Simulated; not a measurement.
# Relaxation around C on the Ge site in Ge₃N₄

C on the Ge site in Ge₃N₄, a crystal with space group P6₃/m: charge state −1, in a supercell of 56 atoms whose total spin moment was set to 1 μB. The atoms were relaxed with PBEsol.

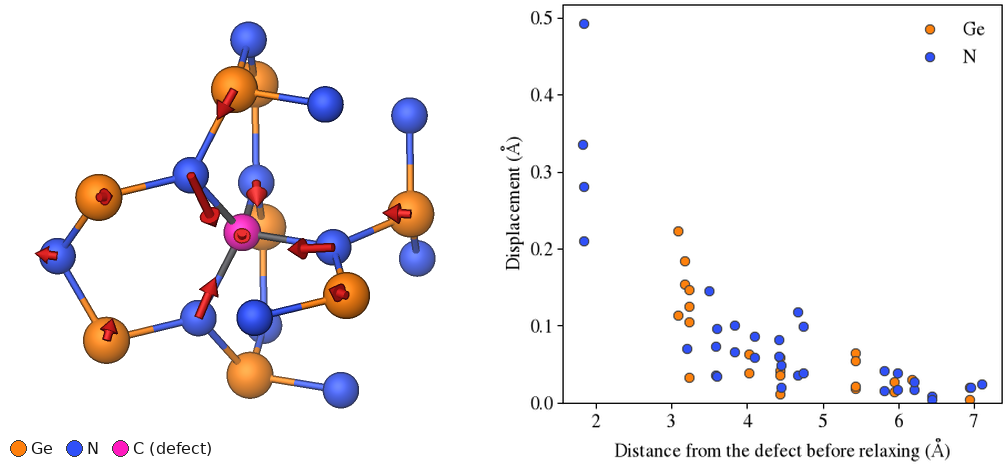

Left: the surroundings of the defect before relaxing, with arrows 3 times as long as the displacements. Right: how far each other atom moves.

The nearest neighbours of the C atom are four N. Their distance from it shrinks from 1.84 to 1.52 Å on average. They don't all do so alike: afterwards they lie between 1.46 and 1.58 Å away. C itself leaves the site's centre by 0.13 Å. The largest displacement of another atom is 0.49 Å; beyond 4.0 Å, half the shortest distance between a defect and its periodic image, no atom moves by more than 0.12 Å.

Measured cost: 4.2 min on 4 threads of Arm Neoverse V1, shared host (relaxation of atoms, PBEsol, spin-polarised, Ge23CN32, 56 atoms, charge -1, k-mesh 1×1×1, cutoff 420 eV).
